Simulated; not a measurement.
# AlH₃+ (doublet): correlated methods under varied settings at scale of all distances = 2.032

What do other methods and options give for AlH₃+ (doublet) at this geometry, and how long do they take?

Computed with an electronic-structure code, Gaussian basis. Level: the settings change from run to run.

17 further runs of the same task are left out: 12 that didn't finish, 5 set aside as unsound or not needed.

### 1 The system

The geometry derives from a PBE0/def2-TZVP stationary point (not a proven minimum). All distances are scaled together.

4 atoms, charge 1, spin multiplicity 2.

Atoms are counted from 1 here; the program's logs count them from 0.

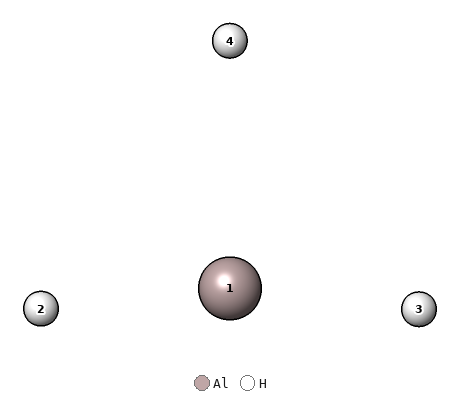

The geometry (aluminium light grey, hydrogen white); atoms are numbered from 1 in the order of the file.

As a file:

```xyz
4

Al    0.00000    0.11611    0.00000
H     0.00000    0.45960   -3.15204
H     0.00000    0.45962    3.15203
H     0.00000   -4.02748    0.00001
```

### 2 CISDT/def2-mTZVP

File in.yaml:

```yaml
crystal:
  periodic: [false, false, false]
  atoms:
    - {symbol: Al, position_ang: [0.000000, 0.116114, 0.000000]}
    - {symbol: H, position_ang: [0.000000, 0.459602, -3.152035]}
    - {symbol: H, position_ang: [0.000000, 0.459616, 3.152033]}
    - {symbol: H, position_ang: [0.000000, -4.027483, 0.000009]}
basis:
  gaussian: {orbitals: def2-mTZVP, fitting: {mean_field: def2-universal-jkfit}}
total_charge: 1
magnetization: {spin_polarized: false, initial_magnetization: 1}
correlation: {active_space: {ras: {orbitals: [2, 1, 23], electrons: 5, max_holes: 3, max_particles: 3}, fixed_orbitals: true}}
```

Command:

```sh
> dft run in.yaml --threads 1 --pin off --events-out ev --progress --plain --max-ram 2393MiB
```

Log:

```text
Functional definition: HF
  name "HF"
  cite "Fock, Z. Phys. 61, 126 (1930) doi:10.1007/BF01340294"
  parent pbe
  exchange = exact_x
  correlation = 0
182 factors; integrals over basis functions are off by at most 1.4e0 eV
mean field evaluation 1: about -6606.7590 eV, gradient 7.2e0 eV
mean field evaluation 2: about -6601.0244 eV, gradient 2.1e1 eV
mean field evaluation 4: about -6611.1826 eV, gradient 5.0e0 eV
mean field evaluation 8: about -6611.1827 eV, gradient 5.0e0 eV
mean field evaluation 16: about -6608.6864 eV, gradient 6.4e0 eV
mean field evaluation 32: about -6611.7126 eV, gradient 1.8e-6 eV
mean field -6611.71258769 eV, -242.9759560179 hartree, gradient 1.8e-6 eV, S^2 0.750000; 2 other end points of the search recorded, 0 dependent functions left out
reference -6611.71258769 eV, -242.9759560179 hartree; 8, 7 occupied and 23, 24 virtual orbitals, 182 factors
state -6617.88206803 eV, -243.2026802384 hartree
Total energy: -6617.88206803 eV, -243.2026802384 hartree
```

Wall time 2.1 s (1 thread of Intel Xeon at 2.50GHz, shared host).

From the report: 22,692 determinants.

### 3 CCSDT(Q) on UHF/STO-3G

File in.yaml:

```yaml
crystal:
  periodic: [false, false, false]
  atoms:
    - {symbol: Al, position_ang: [0.000000, 0.116114, 0.000000]}
    - {symbol: H, position_ang: [0.000000, 0.459602, -3.152035]}
    - {symbol: H, position_ang: [0.000000, 0.459616, 3.152033]}
    - {symbol: H, position_ang: [0.000000, -4.027483, 0.000009]}
basis:
  gaussian: {orbitals: STO-3G}
total_charge: 1
magnetization: {spin_polarized: true, initial_magnetization: 1}
correlation: {method: ccsdt_q, electrons: valence, diis_vectors: 2}
```

Launched as before.

Log:

```text
Functional definition: HF
  name "HF"
  cite "Fock, Z. Phys. 61, 126 (1930) doi:10.1007/BF01340294"
  parent pbe
  exchange = exact_x
  correlation = 0
167 factors; integrals over basis functions are off by at most 2.2e-8 eV
mean field evaluation 1: about -6521.2627 eV, gradient 5.4e0 eV
mean field evaluation 2: about -6521.2666 eV, gradient 5.4e0 eV
mean field evaluation 4: about -6538.2899 eV, gradient 2.0e0 eV
mean field evaluation 8: about -6538.3577 eV, gradient 3.5e-3 eV
mean field evaluation 16: about -6538.3594 eV, gradient 8.6e-4 eV
mean field evaluation 32: about -6533.0584 eV, gradient 8.2e-1 eV
mean field evaluation 64: about -6538.3373 eV, gradient 1.1e0 eV
mean field evaluation 96: about -6538.3560 eV, gradient 1.7e-1 eV
mean field evaluation 128: about -6531.8592 eV, gradient 6.9e0 eV
mean field evaluation 160: about -6532.9999 eV, gradient 2.5e-1 eV
mean field evaluation 192: about -6530.3269 eV, gradient 1.7e-4 eV
mean field evaluation 224: about -6529.6038 eV, gradient 4.4e-3 eV
mean field evaluation 256: about -6526.0235 eV, gradient 3.9e0 eV
mean field evaluation 288: about -6524.9590 eV, gradient 7.3e-1 eV
mean field evaluation 320: about -6528.7115 eV, gradient 5.8e0 eV
mean field -6538.35939845 eV, -240.2802760340 hartree, gradient 1.9e-6 eV, S^2 1.750677; 10 other end points of the search recorded, 0 dependent functions left out
determinant -6538.35939845 eV, -240.2802760340 hartree, with singles and doubles -6539.40202579 eV, -240.3185918819 hartree
determinant -6538.35774815 eV, -240.2802153865 hartree, with singles and doubles -6539.40326461 eV, -240.3186374077 hartree
determinant -6533.07180745 eV, -240.0859606488 hartree, with singles and doubles -6533.07297849 eV, -240.0860036836 hartree
determinant -6533.07125706 eV, -240.0859404221 hartree, with singles and doubles -6533.07239956 eV, -240.0859824082 hartree
determinant -6533.00063135 eV, -240.0833449754 hartree, with singles and doubles -6533.00489990 eV, -240.0835018414 hartree
determinant -6538.35939845 eV, -240.2802760340 hartree, with singles and doubles -6539.40666732 eV, -240.3187624551 hartree
determinant -6538.35774815 eV, -240.2802153865 hartree, with singles and doubles -6539.40568423 eV, -240.3187263273 hartree
5 core orbitals not correlated: weight in the atoms' cores, before any rotation towards them, 1.000 or more for the frozen orbitals, at most 0.000 for the correlated occupied ones
reference -6538.35939845 eV, -240.2802760340 hartree; 3, 2 occupied and 4, 5 virtual orbitals, 167 factors
second order -0.59917327 eV of doubles, -0.00000000 eV of singles
cycle   1  -0.86309497 eV  change   -2.6e-1 eV  update   5.9e-2
cycle   2  -1.05087692 eV  change   -1.9e-1 eV  update   2.4e-2
cycle   3  -1.04185191 eV  change    9.0e-3 eV  update   1.5e-3
cycle   4  -1.04718735 eV  change   -5.3e-3 eV  update   8.3e-4
cycle   5  -1.04721339 eV  change   -2.6e-5 eV  update   2.8e-4
cycle   6  -1.04712473 eV  change    8.9e-5 eV  update   2.2e-4
cycle   7  -1.04711550 eV  change    9.2e-6 eV  update   8.0e-5
cycle   8  -1.04716606 eV  change   -5.1e-5 eV  update   3.1e-5
cycle   9  -1.04719201 eV  change   -2.6e-5 eV  update   2.4e-5
cycle  10  -1.04719430 eV  change   -2.3e-6 eV  update   2.3e-5
cycle  11  -1.04719543 eV  change   -1.1e-6 eV  update   2.3e-5
cycle  12  -1.04719568 eV  change   -2.5e-7 eV  update   2.3e-5
cycle  13  -1.04719529 eV  change    3.9e-7 eV  update   2.3e-5
cycle  14  -1.04719578 eV  change   -4.9e-7 eV  update   2.3e-5
cycle  15  -1.04719592 eV  change   -1.3e-7 eV  update   2.3e-5
cycle  16  -1.04719538 eV  change    5.4e-7 eV  update   2.3e-5
cycle  17  -1.04719264 eV  change    2.7e-6 eV  update   2.4e-5
cycle  18  -1.04719072 eV  change    1.9e-6 eV  update   2.5e-5
cycle  19  -1.04719312 eV  change   -2.4e-6 eV  update   2.6e-5
cycle  20  -1.04720335 eV  change   -1.0e-5 eV  update   2.6e-5
cycle  21  -1.04722483 eV  change   -2.1e-5 eV  update   2.7e-5
cycle  22  -1.04724804 eV  change   -2.3e-5 eV  update   3.6e-5
cycle  23  -1.04727857 eV  change   -3.1e-5 eV  update   4.7e-5
cycle   1  -1.04730169 eV  update   4.9e-5
cycle   2  -1.04730005 eV  change    1.6e-6 eV  update   4.4e-5
cycle   3  -1.04730087 eV  change   -8.1e-7 eV  update   3.3e-5
cycle   4  -1.04730080 eV  change    6.1e-8 eV  update   3.0e-5
cycle   5  -1.04730024 eV  change    5.6e-7 eV  update   3.0e-5
cycle   6  -1.04730048 eV  change   -2.4e-7 eV  update   2.9e-5
cycle   7  -1.04730028 eV  change    2.0e-7 eV  update   2.8e-5
cycle   8  -1.04730048 eV  change   -2.0e-7 eV  update   2.9e-5
cycle   9  -1.04730039 eV  change    9.3e-8 eV  update   2.9e-5
cycle  10  -1.04730031 eV  change    8.7e-8 eV  update   2.9e-5
cycle  11  -1.04730076 eV  change   -4.6e-7 eV  update   2.8e-5
cycle  12  -1.04730043 eV  change    3.3e-7 eV  update   2.8e-5
cycle  13  -1.04730081 eV  change   -3.8e-7 eV  update   2.9e-5
cycle  14  -1.04730026 eV  change    5.6e-7 eV  update   2.8e-5
cycle  15  -1.04730028 eV  change   -2.6e-8 eV  update   2.9e-5
cycle  16  -1.04730041 eV  change   -1.3e-7 eV  update   2.9e-5
cycle  17  -1.04730072 eV  change   -3.1e-7 eV  update   2.8e-5
cycle  18  -1.04730065 eV  change    7.2e-8 eV  update   2.9e-5
cycle  19  -1.04730109 eV  change   -4.4e-7 eV  update   2.9e-5
cycle  20  -1.04730056 eV  change    5.3e-7 eV  update   2.8e-5
cycle  21  -1.04730083 eV  change   -2.6e-7 eV  update   2.8e-5
cycle  22  -1.04730113 eV  change   -3.1e-7 eV  update   2.9e-5
cycle  23  -1.04730363 eV  change   -2.5e-6 eV  update   2.9e-5
cycle  24  -1.04730717 eV  change   -3.5e-6 eV  update   3.2e-5
cycle  25  -1.04731055 eV  change   -3.4e-6 eV  update   3.3e-5
cycle  26  -1.04731464 eV  change   -4.1e-6 eV  update   3.2e-5
cycle  27  -1.04731600 eV  change   -1.4e-6 eV  update   2.6e-5
cycle  28  -1.04731758 eV  change   -1.6e-6 eV  update   2.5e-5
cycle  29  -1.04731683 eV  change    7.6e-7 eV  update   2.3e-5
cycle  30  -1.04732131 eV  change   -4.5e-6 eV  update   2.3e-5
cycle  31  -1.04732372 eV  change   -2.4e-6 eV  update   2.5e-5
cycle  32  -1.04732537 eV  change   -1.7e-6 eV  update   3.0e-5
cycle  33  -1.04733194 eV  change   -6.6e-6 eV  update   3.4e-5
cycle  34  -1.04735106 eV  change   -1.9e-5 eV  update   3.3e-5
cycle  35  -1.04739603 eV  change   -4.5e-5 eV  update   2.8e-5
cycle  36  -1.04741565 eV  change   -2.0e-5 eV  update   1.9e-5
cycle  37  -1.04742905 eV  change   -1.3e-5 eV  update   2.2e-5
cycle  38  -1.04742958 eV  change   -5.3e-7 eV  update   2.7e-5
cycle  39  -1.04742294 eV  change    6.6e-6 eV  update   2.5e-5
cycle  40  -1.04741940 eV  change    3.5e-6 eV  update   1.9e-5
cycle  41  -1.04741569 eV  change    3.7e-6 eV  update   1.8e-5
cycle  42  -1.04741554 eV  change    1.5e-7 eV  update   1.9e-5
cycle  43  -1.04741718 eV  change   -1.6e-6 eV  update   1.9e-5
cycle  44  -1.04741738 eV  change   -1.9e-7 eV  update   1.8e-5
cycle  45  -1.04741725 eV  change    1.2e-7 eV  update   1.8e-5
cycle  46  -1.04741816 eV  change   -9.1e-7 eV  update   1.8e-5
cycle  47  -1.04742120 eV  change   -3.0e-6 eV  update   1.8e-5
cycle  48  -1.04742649 eV  change   -5.3e-6 eV  update   1.9e-5
cycle  49  -1.04743007 eV  change   -3.6e-6 eV  update   1.9e-5
cycle  50  -1.04743041 eV  change   -3.4e-7 eV  update   1.9e-5
cycle  51  -1.04742922 eV  change    1.2e-6 eV  update   1.8e-5
cycle  52  -1.04742477 eV  change    4.5e-6 eV  update   1.9e-5
cycle  53  -1.04742496 eV  change   -1.9e-7 eV  update   2.3e-5
cycle  54  -1.04742496 eV  change  -8.5e-10 eV  update   2.3e-5
cycle  55  -1.04742377 eV  change    1.2e-6 eV  update   2.1e-5
cycle  56  -1.04742590 eV  change   -2.1e-6 eV  update   2.3e-5
cycle  57  -1.04742489 eV  change    1.0e-6 eV  update   2.1e-5
cycle  58  -1.04742505 eV  change   -1.6e-7 eV  update   2.1e-5
cycle  59  -1.04742617 eV  change   -1.1e-6 eV  update   2.2e-5
cycle  60  -1.04742469 eV  change    1.5e-6 eV  update   2.0e-5
cycle  61  -1.04742859 eV  change   -3.9e-6 eV  update   2.1e-5
cycle  62  -1.04743017 eV  change   -1.6e-6 eV  update   2.1e-5
cycle  63  -1.04743944 eV  change   -9.3e-6 eV  update   2.2e-5
cycle  64  -1.04744311 eV  change   -3.7e-6 eV  update   3.3e-5
cycle  65  -1.04746202 eV  change   -1.9e-5 eV  update   3.5e-5
cycle  66  -1.04746910 eV  change   -7.1e-6 eV  update   3.4e-5
cycle  67  -1.04750188 eV  change   -3.3e-5 eV  update   3.1e-5
cycle  68  -1.04750639 eV  change   -4.5e-6 eV  update   1.7e-5
cycle  69  -1.04751743 eV  change   -1.1e-5 eV  update   1.8e-5
cycle  70  -1.04751871 eV  change   -1.3e-6 eV  update   1.8e-5
cycle  71  -1.04751832 eV  change    3.9e-7 eV  update   1.7e-5
cycle  72  -1.04751671 eV  change    1.6e-6 eV  update   1.6e-5
cycle  73  -1.04751527 eV  change    1.4e-6 eV  update   1.7e-5
cycle  74  -1.04751502 eV  change    2.5e-7 eV  update   1.9e-5
cycle  75  -1.04751501 eV  change    8.6e-9 eV  update   1.9e-5
cycle  76  -1.04751487 eV  change    1.5e-7 eV  update   1.9e-5
cycle  77  -1.04751482 eV  change    5.0e-8 eV  update   2.0e-5
cycle  78  -1.04751476 eV  change    5.3e-8 eV  update   2.0e-5
cycle  79  -1.04751466 eV  change    1.1e-7 eV  update   2.0e-5
cycle  80  -1.04751487 eV  change   -2.1e-7 eV  update   1.9e-5
cycle  81  -1.04751686 eV  change   -2.0e-6 eV  update   2.0e-5
cycle  82  -1.04752096 eV  change   -4.1e-6 eV  update   2.1e-5
cycle  83  -1.04756900 eV  change   -4.8e-5 eV  update   2.2e-5
cycle  84  -1.04761634 eV  change   -4.7e-5 eV  update   2.4e-5
cycle  85  -1.04781928 eV  change   -2.0e-4 eV  update   2.2e-5
cycle  86  -1.04784934 eV  change   -3.0e-5 eV  update   9.4e-6
cycle  87  -1.04787813 eV  change   -2.9e-5 eV  update   1.1e-5
cycle  88  -1.04787463 eV  change    3.5e-6 eV  update   1.3e-5
cycle  89  -1.04787527 eV  change   -6.4e-7 eV  update   1.0e-5
cycle  90  -1.04788710 eV  change   -1.2e-5 eV  update   8.7e-6
cycle  91  -1.04789025 eV  change   -3.1e-6 eV  update   2.2e-6
cycle  92  -1.04790123 eV  change   -1.1e-5 eV  update   2.2e-6
cycle  93  -1.04790480 eV  change   -3.6e-6 eV  update   4.3e-6
cycle  94  -1.04790827 eV  change   -3.5e-6 eV  update   3.8e-6
cycle  95  -1.04791051 eV  change   -2.2e-6 eV  update   2.7e-6
cycle  96  -1.04791099 eV  change   -4.8e-7 eV  update   1.2e-6
cycle  97  -1.04791149 eV  change   -5.0e-7 eV  update   8.6e-7
cycle  98  -1.04791160 eV  change   -1.1e-7 eV  update   4.6e-7
cycle  99  -1.04791212 eV  change   -5.2e-7 eV  update   4.2e-7
cycle 100  -1.04791225 eV  change   -1.3e-7 eV  update   5.1e-7
cycle 101  -1.04791257 eV  change   -3.1e-7 eV  update   5.1e-7
cycle 102  -1.04791287 eV  change   -3.0e-7 eV  update   4.5e-7
cycle 103  -1.04791305 eV  change   -1.9e-7 eV  update   5.2e-7
cycle 104  -1.04791318 eV  change   -1.2e-7 eV  update   8.3e-7
cycle 105  -1.04791321 eV  change   -3.2e-8 eV  update   1.0e-6
cycle 106  -1.04791347 eV  change   -2.6e-7 eV  update   9.8e-7
cycle 107  -1.04791374 eV  change   -2.8e-7 eV  update   6.5e-7
cycle 108  -1.04791381 eV  change   -6.1e-8 eV  update   3.4e-7
cycle 109  -1.04791376 eV  change    4.8e-8 eV  update   3.4e-7
cycle 110  -1.04791377 eV  change   -1.0e-8 eV  update   2.9e-7
cycle 111  -1.04791402 eV  change   -2.5e-7 eV  update   2.9e-7
cycle 112  -1.04791464 eV  change   -6.2e-7 eV  update   3.4e-7
cycle 113  -1.04791486 eV  change   -2.2e-7 eV  update   7.8e-7
cycle 114  -1.04791481 eV  change    4.9e-8 eV  update   8.8e-7
cycle 115  -1.04791465 eV  change    1.7e-7 eV  update   6.2e-7
cycle 116  -1.04791444 eV  change    2.1e-7 eV  update   2.4e-7
cycle 117  -1.04791445 eV  change   -1.1e-8 eV  update   4.4e-7
cycle 118  -1.04791455 eV  change   -9.5e-8 eV  update   4.2e-7
cycle 119  -1.04791452 eV  change    3.1e-8 eV  update   2.5e-7
cycle 120  -1.04791463 eV  change   -1.2e-7 eV  update   2.8e-7
cycle 121  -1.04791477 eV  change   -1.4e-7 eV  update   2.7e-7
cycle 122  -1.04791530 eV  change   -5.3e-7 eV  update   4.5e-7
cycle 123  -1.04791546 eV  change   -1.6e-7 eV  update   1.2e-6
cycle 124  -1.04791545 eV  change    1.6e-8 eV  update   1.3e-6
cycle 125  -1.04791552 eV  change   -7.5e-8 eV  update   1.3e-6
cycle 126  -1.04791569 eV  change   -1.7e-7 eV  update   1.3e-6
cycle 127  -1.04791570 eV  change   -6.9e-9 eV  update   1.5e-6
cycle 128  -1.04791599 eV  change   -2.9e-7 eV  update   1.5e-6
cycle 129  -1.04791654 eV  change   -5.5e-7 eV  update   1.5e-6
cycle 130  -1.04791680 eV  change   -2.6e-7 eV  update   1.5e-6
cycle 131  -1.04791677 eV  change    3.6e-8 eV  update   1.4e-6
cycle 132  -1.04791655 eV  change    2.2e-7 eV  update   1.4e-6
cycle 133  -1.04791690 eV  change   -3.5e-7 eV  update   1.3e-6
cycle 134  -1.04791695 eV  change   -5.2e-8 eV  update   1.3e-6
cycle 135  -1.04791709 eV  change   -1.5e-7 eV  update   1.3e-6
cycle 136  -1.04791706 eV  change    3.6e-8 eV  update   1.1e-6
cycle 137  -1.04791679 eV  change    2.6e-7 eV  update   7.1e-7
cycle 138  -1.04791669 eV  change    1.1e-7 eV  update   2.7e-7
cycle 139  -1.04791668 eV  change    6.7e-9 eV  update   3.2e-7
cycle 140  -1.04791668 eV  change    4.1e-9 eV  update   3.6e-7
cycle 141  -1.04791674 eV  change   -5.9e-8 eV  update   3.7e-7
cycle 142  -1.04791745 eV  change   -7.1e-7 eV  update   3.3e-7
cycle 143  -1.04791755 eV  change   -1.0e-7 eV  update   2.6e-7
cycle 144  -1.04791758 eV  change   -2.9e-8 eV  update   3.0e-7
cycle 145  -1.04791754 eV  change    3.9e-8 eV  update   2.1e-7
cycle 146  -1.04791749 eV  change    4.6e-8 eV  update   1.2e-7
cycle 147  -1.04791749 eV  change    2.3e-9 eV  update   8.7e-8
cycle 148  -1.04791750 eV  change   -4.4e-9 eV  update   8.3e-8
cycle 149  -1.04791751 eV  change   -1.4e-8 eV  update   8.1e-8
cycle 150  -1.04791753 eV  change   -2.1e-8 eV  update   8.3e-8
cycle 151  -1.04791761 eV  change   -7.7e-8 eV  update   8.8e-8
cycle 152  -1.04791773 eV  change   -1.2e-7 eV  update   8.9e-8
cycle 153  -1.04791795 eV  change   -2.2e-7 eV  update   1.0e-7
cycle 154  -1.04791803 eV  change   -8.1e-8 eV  update   1.4e-7
cycle 155  -1.04791816 eV  change   -1.3e-7 eV  update   1.5e-7
cycle 156  -1.04791820 eV  change   -3.9e-8 eV  update   1.2e-7
cycle 157  -1.04791826 eV  change   -5.7e-8 eV  update   1.1e-7
cycle 158  -1.04791827 eV  change   -9.0e-9 eV  update   5.9e-8
cycle 159  -1.04791834 eV  change   -7.1e-8 eV  update   5.3e-8
cycle 160  -1.04791835 eV  change   -8.6e-9 eV  update   6.8e-8
cycle 161  -1.04791835 eV  change   -1.7e-9 eV  update   6.8e-8
cycle 162  -1.04791833 eV  change    1.6e-8 eV  update   5.7e-8
cycle 163  -1.04791833 eV  change    4.6e-9 eV  update   4.6e-8
cycle 164  -1.04791833 eV  change  -5.1e-10 eV  update   5.0e-8
cycle 165  -1.04791833 eV  change    1.3e-9 eV  update   4.7e-8
cycle 166  -1.04791834 eV  change   -1.1e-8 eV  update   4.7e-8
cycle 167  -1.04791835 eV  change   -1.1e-8 eV  update   4.3e-8
cycle 168  -1.04791836 eV  change   -8.2e-9 eV  update   4.3e-8
cycle 169  -1.04791837 eV  change   -1.5e-8 eV  update   4.4e-8
cycle 170  -1.04791838 eV  change   -5.5e-9 eV  update   4.5e-8
cycle 171  -1.04791841 eV  change   -2.8e-8 eV  update   4.5e-8
cycle 172  -1.04791842 eV  change   -1.4e-8 eV  update   4.0e-8
cycle 173  -1.04791849 eV  change   -6.6e-8 eV  update   4.3e-8
cycle 174  -1.04791850 eV  change   -1.4e-8 eV  update   8.3e-8
cycle 175  -1.04791858 eV  change   -8.3e-8 eV  update   8.4e-8
cycle 176  -1.04791863 eV  change   -4.4e-8 eV  update   5.3e-8
cycle 177  -1.04791869 eV  change   -6.7e-8 eV  update   3.7e-8
cycle 178  -1.04791870 eV  change   -6.2e-9 eV  update   6.6e-8
cycle 179  -1.04791869 eV  change    4.9e-9 eV  update   6.5e-8
cycle 180  -1.04791868 eV  change    1.1e-8 eV  update   4.7e-8
cycle 181  -1.04791868 eV  change    6.6e-9 eV  update   3.3e-8
cycle 182  -1.04791868 eV  change  -1.1e-10 eV  update   3.0e-8
cycle 183  -1.04791868 eV  change   -1.2e-9 eV  update   2.9e-8
cycle 184  -1.04791868 eV  change   -7.3e-9 eV  update   2.9e-8
cycle 185  -1.04791869 eV  change   -8.2e-9 eV  update   3.2e-8
cycle 186  -1.04791871 eV  change   -2.2e-8 eV  update   3.4e-8
cycle 187  -1.04791874 eV  change   -2.7e-8 eV  update   3.7e-8
cycle 188  -1.04791878 eV  change   -4.2e-8 eV  update   4.6e-8
perturbative correction -0.00013278 eV, -0.0000048795 hartree
WARN: these amplitudes may be one of several solutions (largest doubles amplitude 0.60, level shift 0.00 eV)
Total energy: -6539.40745002 eV, -240.3187912185 hartree
```

Wall time 7 s (1 thread of Intel Xeon at 2.50GHz, shared host).

From the report: ⟨S²⟩ of the determinant 1.751 (pure doublet: 0.75); correlation -1.0481 eV; T1 0.004; largest double amplitude 0.60. The determinant is far from a pure spin state, so its energy mixes those of several spin states (harmless only where they are near-degenerate, as at dissociation). The report flags that the cluster equations may have other roots.

### 4 CISDT/6-31G*

in.yaml, as its differences from that of step 3:

```diff
@@ -8,5 +8,5 @@
 basis:
-  gaussian: {orbitals: STO-3G}
+  gaussian: {orbitals: "6-31G*"}
 total_charge: 1
-magnetization: {spin_polarized: true, initial_magnetization: 1}
-correlation: {method: ccsdt_q, electrons: valence, diis_vectors: 2}
+magnetization: {spin_polarized: false, initial_magnetization: 1}
+correlation: {active_space: {ras: {orbitals: [2, 1, 17], electrons: 5, max_holes: 3, max_particles: 3}, fixed_orbitals: true}}
```

The command is unchanged.

Log:

```text
Functional definition: HF
  name "HF"
  cite "Fock, Z. Phys. 61, 126 (1930) doi:10.1007/BF01340294"
  parent pbe
  exchange = exact_x
  correlation = 0
264 factors; integrals over basis functions are off by at most 2.4e-4 eV
mean field evaluation 1: about -6605.8424 eV, gradient 7.3e0 eV
mean field evaluation 2: about -6605.8426 eV, gradient 7.3e0 eV
mean field evaluation 4: about -6601.2499 eV, gradient 1.8e1 eV
mean field evaluation 8: about -6610.7013 eV, gradient 4.5e0 eV
mean field evaluation 16: about -6611.2306 eV, gradient 8.0e-7 eV
mean field evaluation 32: about -6606.1838 eV, gradient 6.8e0 eV
mean field -6611.23059518 eV, -242.9582431197 hartree, gradient 5.2e-7 eV, S^2 0.750000; 2 other end points of the search recorded, 0 dependent functions left out
reference -6611.23059518 eV, -242.9582431197 hartree; 8, 7 occupied and 17, 18 virtual orbitals, 264 factors
state -6617.38492882 eV, -243.1844107094 hartree
Total energy: -6617.38492882 eV, -243.1844107094 hartree
```

Wall time 1.8 s (1 thread of Intel Xeon at 2.50GHz, shared host).

From the report: 9,068 determinants.

[end of part 1 of 2]
